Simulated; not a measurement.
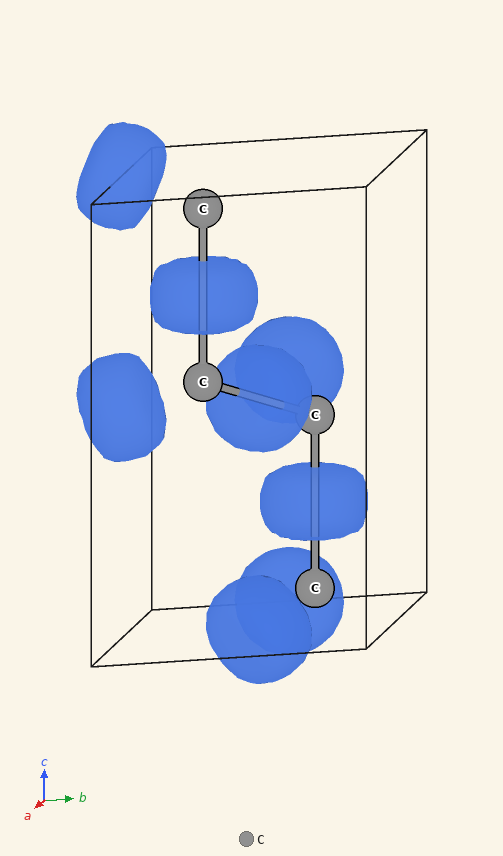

*C. Isosurface of the electron localisation function at 0.75 (blue), seen slightly off an axis. Core shells and regions of very low density are left out. Sticks mark near contacts.*

Space group P6₃/mmc; computed pressure about 3 GPa in this cell.

All numbers below come from Kohn-Sham DFT of a periodic cell, PBE, built-in PAW.

**Describe the localisation domains.**

The ELF exceeds this value in eight regions between bonded C–C atoms (shared pairs), counted in one cell of 4 atoms. Any copies at cell faces, edges or corners count once. Profiles from the grid: C–C (1.54 Å): the ELF peaks at about 0.95 between the atoms (a shared electron pair).

Timing: the PBE single point behind this (4 atoms in its input) took 1.9 s on 2 threads of Intel Xeon at 2.5 GHz (Skylake/Cascade Lake), with a peak memory of 0.31 GiB. The host was shared with other jobs. The program was a development build.
